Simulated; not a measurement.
# ZnS: how the gap follows the volume

ZnS (space group F4̄3m, No. 216), a = 5.391 Å. The volume was set and the cell shape and atoms relaxed; bands by the unnamed code with r²SCAN. The gap is that between the band edges, searched over the whole zone.

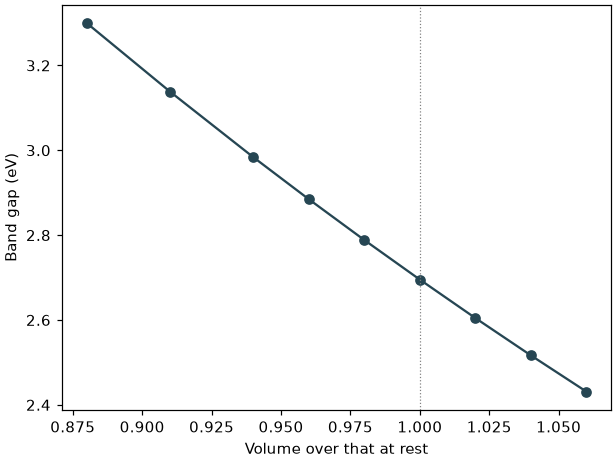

Around the cell at rest the gap narrows as the crystal expands: dE_g/d(ln V) is −4.6 eV, or 59 meV/GPa. The gap is direct, at Γ, at every volume shown. The gap itself is probably too small, as r²SCAN gaps mostly are.

Unless a measurement is named, the values are calculated.

Wall times in the study that this comes from, which may hold more runs than are used here (unnamed code, r2SCAN, ZnS, 2 atoms, k-mesh 6×6×6, cutoff 500 eV), all on 4 threads of Arm Neoverse V2, shared host:

| run | dense mesh | runs | wall time |
| --- | --- | --- | --- |
| SCF | – | 10 | 0.77 to 0.87 s each |
| cell relaxation | – | 2 | 1.6 to 2.7 s each |
| SCF, dense-mesh levels and bands, from a saved state | 14×14×14 | 9 | 2.6 to 2.9 s each |
| SCF and states at listed k-points, from a saved state | – | 9 | 2.2 to 3 s each |

Each time is that of one step. Some steps read the files of earlier runs, which need not all be listed here.
